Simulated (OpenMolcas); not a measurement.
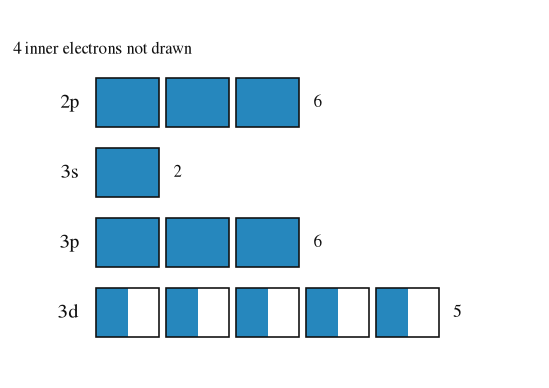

The outer shells of the leading configuration of the lowest level: a box for each of the 2l + 1 orbitals, shaded by the share of the shell that is filled, with the electron count at the right.

**Multiconfigurational calculation: Co⁴⁺ (part 1 of 2)**

Co⁴⁺, among 4 point charges of −2 e at 1.98 Å, tetrahedron (Td), whose field is part of the energies. Computed at this level: state-averaged CASSCF, active space 5 electrons in the shell 3d, basis ANO-RCC-VDZP, DKH2 scalar Hamiltonian, spin-orbit coupling by RASSI with atomic mean-field integrals (OpenMolcas).

**Log (extracts)**
```
--- SEWARD ---
Basis set label: CO.ANO-RCC...5S4P2D1F.

      Electronic valence basis set:
      ------------------
      Associated Effective Charge  27.000000 au
      Associated Actual Charge     27.000000 au
      Nuclear Model: Point charge

      Shell  nPrim  nBasis  Cartesian Spherical Contaminant
         s      21       5        X
         p      15       4        X
         d      10       2                 X
         f       6       1                 X
                  Relativistic Douglas-Kroll-Hess integrals:
                    - DKH order of Hamiltonian: 2
                    - DKH order of Properties : 0
                  Atomic mean-field integrals
--- RASSCF ---
Wave function specifications:
      -----------------------------

      Number of closed shell electrons          18
      Number of electrons in active shells       5
      Max number of holes in RAS1 space          0
      Max nr of electrons in RAS3 space          0
      Number of inactive orbitals                9
      Number of active orbitals                  5
      Number of secondary orbitals              20
      Spin quantum number                      2.5
      State symmetry                             1
Orbital specifications:
      -----------------------

      Symmetry species                           1
                                                 a
      Frozen orbitals                            0
      Inactive orbitals                          9
      Active orbitals                            5
      RAS1 orbitals                              0
      RAS2 orbitals                              5
      RAS3 orbitals                              0
      Secondary orbitals                        20
      Deleted orbitals                           0
      Number of basis functions                 34
      Number of CSFs                             1
      Number of root(s) required                 1
      Iter CI   SX   CI       RASSCF       Energy    max ROT     max BLB   max BLB  Level Ln srch  Step   QN
          iter iter root      energy       change     param      element    value   shift minimum  type update
 Nr of preliminary CI iterations:   1
      Total energies have been shifted. Add                -1000.00 au
        1   1    7    1  -395.82069104    0.00E+00  -2.20E-01*   8  21 1 -7.19E-01*  0.00   0.00    SX    NO
        2   1    6    1  -396.55887869   -7.38E-01* -2.76E-02    7  20 1  3.21E-01*  0.00   0.00    SX    NO
        3   1    6    1  -396.58407046   -2.52E-02* -2.48E-02    8  21 1 -5.53E-02*  0.00   0.00    SX    NO
        4   1    6    1  -396.58739504   -3.32E-03*  1.17E-02    7  20 1  4.05E-02*  0.00   0.00    SX    NO
        5   1    5    1  -396.58821867   -8.24E-04*  4.08E-03    9  22 1 -1.99E-02*  0.00   0.65    QN   YES
        6   1    4    1  -396.58854625   -3.28E-04* -1.29E-04   14  27 1  3.34E-04*  0.00   1.03    QN   YES
        7   1    3    1  -396.58854648   -2.35E-07*  8.82E-06    9  10 1  2.48E-05   0.00   1.01    QN   YES
        8   1    3    1  -396.58854648   -1.09E-09   3.67E-06    9  10 1  7.47E-06   0.00   1.33    QN   YES
      Convergence after  8 iterations
        9   1    3    1  -396.58854648   -9.16E-11   3.67E-06    9  22 1 -7.06E-07   0.00   1.33    QN   YES
      Natural orbitals and occupation numbers for root  1
      sym 1:   1.000000   1.000000   1.000000   1.000000   1.000000
::    RASSCF root number  1 Total energy:  -1396.58854648
--- RASSCF ---
Wave function specifications:
      -----------------------------

      Number of closed shell electrons          18
      Number of electrons in active shells       5
      Max number of holes in RAS1 space          0
      Max nr of electrons in RAS3 space          0
      Number of inactive orbitals                9
      Number of active orbitals                  5
      Number of secondary orbitals              20
      Spin quantum number                      1.5
      State symmetry                             1
Orbital specifications:
      -----------------------

      Symmetry species                           1
                                                 a
      Frozen orbitals                            0
      Inactive orbitals                          9
      Active orbitals                            5
      RAS1 orbitals                              0
      RAS2 orbitals                              5
      RAS3 orbitals                              0
      Secondary orbitals                        20
      Deleted orbitals                           0
      Number of basis functions                 34
      Number of CSFs                            24
      Number of root(s) required                24
      Iter CI   SX   CI       RASSCF       Energy    max ROT     max BLB   max BLB  Level Ln srch  Step   QN
          iter iter root      energy       change     param      element    value   shift minimum  type update
 Nr of preliminary CI iterations:   1
      Total energies have been shifted. Add                -1000.00 au
        1   1    5    0  -396.34343109    0.00E+00  -1.39E-02   12  25 1 -2.53E-02*  0.00   0.00    SX    NO
        2   1    5    0  -396.34455232   -1.12E-03* -4.88E-03    9  22 1 -2.05E-02*  0.00   0.00    SX    NO
        3   1    5    0  -396.34472482   -1.73E-04*  2.82E-03    9  22 1  8.65E-03*  0.00   0.00    SX    NO
        4   1    5    0  -396.34477022   -4.54E-05* -1.45E-03    9  22 1 -4.77E-03*  0.00   0.00    SX    NO
        5   1    5    0  -396.34478280   -1.26E-05* -5.01E-04    9  22 1  2.48E-03*  0.00   0.66    QN   YES
        6   1    3    0  -396.34478758   -4.78E-06* -8.92E-07    9  22 1  3.52E-06   0.00   1.00    QN   YES
        7   1    2    0  -396.34478758   -1.36E-11   1.05E-07    9  10 1 -2.86E-07   0.00   1.04    QN   YES
      Convergence after  7 iterations
        8   1    2    0  -396.34478758    1.14E-12   1.05E-07    9  10 1 -5.00E-08   0.00   1.04    QN   YES
      Natural orbitals and occupation numbers for root  1
      sym 1:   0.825561   0.994322   1.063745   0.935533   1.180839
      Natural orbitals and occupation numbers for root  2
      sym 1:   0.994168   0.768444   1.232095   0.995672   1.009621
      Natural orbitals and occupation numbers for root  3
      sym 1:   0.940939   0.992950   1.059088   0.821566   1.185457
::    RASSCF root number  1 Total energy:  -1396.39661372
::    RASSCF root number  2 Total energy:  -1396.39661372
::    RASSCF root number  3 Total energy:  -1396.39661372
::    RASSCF root number  4 Total energy:  -1396.39615670
::    RASSCF root number  5 Total energy:  -1396.39605920
::    RASSCF root number  6 Total energy:  -1396.39605920
::    RASSCF root number  7 Total energy:  -1396.39602551
::    RASSCF root number  8 Total energy:  -1396.39602551
::    RASSCF root number  9 Total energy:  -1396.39602551
::    RASSCF root number 10 Total energy:  -1396.36567588
::    RASSCF root number 11 Total energy:  -1396.36567588
::    RASSCF root number 12 Total energy:  -1396.36567588
::    RASSCF root number 13 Total energy:  -1396.34958070
::    RASSCF root number 14 Total energy:  -1396.34958070
::    RASSCF root number 15 Total energy:  -1396.34953064
::    RASSCF root number 16 Total energy:  -1396.34953064
::    RASSCF root number 17 Total energy:  -1396.34953064
::    RASSCF root number 18 Total energy:  -1396.26712561
::    RASSCF root number 19 Total energy:  -1396.26630078
::    RASSCF root number 20 Total energy:  -1396.26630078
::    RASSCF root number 21 Total energy:  -1396.26630078
::    RASSCF root number 22 Total energy:  -1396.26596677
::    RASSCF root number 23 Total energy:  -1396.26596677
::    RASSCF root number 24 Total energy:  -1396.26596677
--- RASSCF ---
Wave function specifications:
      -----------------------------

      Number of closed shell electrons          18
      Number of electrons in active shells       5
      Max number of holes in RAS1 space          0
      Max nr of electrons in RAS3 space          0
      Number of inactive orbitals                9
      Number of active orbitals                  5
      Number of secondary orbitals              20
      Spin quantum number                      0.5
      State symmetry                             1
Orbital specifications:
      -----------------------

      Symmetry species                           1
                                                 a
      Frozen orbitals                            0
      Inactive orbitals                          9
      Active orbitals                            5
      RAS1 orbitals                              0
      RAS2 orbitals                              5
      RAS3 orbitals                              0
      Secondary orbitals                        20
      Deleted orbitals                           0
      Number of basis functions                 34
      Number of CSFs                            75
      Number of root(s) required                75
      Iter CI   SX   CI       RASSCF       Energy    max ROT     max BLB   max BLB  Level Ln srch  Step   QN
          iter iter root      energy       change     param      element    value   shift minimum  type update
 Nr of preliminary CI iterations:   1
      Total energies have been shifted. Add                -1000.00 au
        1   1    5    0  -396.19935238    0.00E+00  -8.10E-03   11  24 1 -1.53E-02*  0.00   0.00    SX    NO
        2   1    5    0  -396.19976503   -4.13E-04* -2.81E-03    9  22 1 -1.25E-02*  0.00   0.00    SX    NO
        3   1    5    0  -396.19982750   -6.25E-05* -1.63E-03    9  22 1  5.20E-03*  0.00   0.00    SX    NO
        4   1    5    0  -396.19984389   -1.64E-05* -8.34E-04    9  22 1 -2.87E-03*  0.00   0.00    SX    NO
        5   1    5    0  -396.19984839   -4.50E-06* -2.88E-04    9  22 1  1.49E-03*  0.00   0.66    QN   YES
        6   1    3    0  -396.19985009   -1.70E-06*  3.94E-07   11  24 1 -1.03E-06   0.00   1.00    QN   YES
        7   1    2    0  -396.19985009    0.00E+00  -1.68E-08    9  22 1 -1.07E-07   0.00   0.33    QN   YES
      Convergence after  7 iterations
        8   1    2    0  -396.19985009   -5.23E-12  -1.68E-08    9  22 1 -1.05E-08   0.00   0.33    QN   YES
      Natural orbitals and occupation numbers for root  1
      sym 1:   0.883674   0.975941   1.113851   0.883258   1.143276
      Natural orbitals and occupation numbers for root  2
      sym 1:   0.878491   0.984651   1.141336   0.874557   1.120965
      Natural orbitals and occupation numbers for root  3
      sym 1:   0.874583   0.878265   1.141358   0.984795   1.121000
::    RASSCF root number  1 Total energy:  -1396.31497396
::    RASSCF root number  2 Total energy:  -1396.31497396
::    RASSCF root number  3 Total energy:  -1396.31497396
::    RASSCF root number  4 Total energy:  -1396.31476362
::    RASSCF root number  5 Total energy:  -1396.31476362
::    RASSCF root number  6 Total energy:  -1396.31476362
::    RASSCF root number  7 Total energy:  -1396.31464957
::    RASSCF root number  8 Total energy:  -1396.31451577
::    RASSCF root number  9 Total energy:  -1396.31441767
::    RASSCF root number 10 Total energy:  -1396.31441767
::    RASSCF root number 11 Total energy:  -1396.31441767
::    RASSCF root number 12 Total energy:  -1396.31431275
::    RASSCF root number 13 Total energy:  -1396.31431275
::    RASSCF root number 14 Total energy:  -1396.27927927
::    RASSCF root number 15 Total energy:  -1396.27927927
::    RASSCF root number 16 Total energy:  -1396.27927927
::    RASSCF root number 17 Total energy:  -1396.27715743
::    RASSCF root number 18 Total energy:  -1396.27715743
::    RASSCF root number 19 Total energy:  -1396.27160963
::    RASSCF root number 20 Total energy:  -1396.27160963
::    RASSCF root number 21 Total energy:  -1396.27160963
::    RASSCF root number 22 Total energy:  -1396.27114441
::    RASSCF root number 23 Total energy:  -1396.26984313
::    RASSCF root number 24 Total energy:  -1396.26984313
::    RASSCF root number 25 Total energy:  -1396.26984313
::    RASSCF root number 26 Total energy:  -1396.25183959
::    RASSCF root number 27 Total energy:  -1396.25183959
::    RASSCF root number 28 Total energy:  -1396.25183959
::    RASSCF root number 29 Total energy:  -1396.25155890
::    RASSCF root number 30 Total energy:  -1396.25155890
```

(Continued in part 2.) Outcome of the run: converged.

The OpenMolcas run behind this took 51 s of wall time on one thread (processor not recorded). Launch command: `OMP_NUM_THREADS=1 MOLCAS_MEM=1689 MOLCAS_PROJECT=a pymolcas a.inp > a.log`.
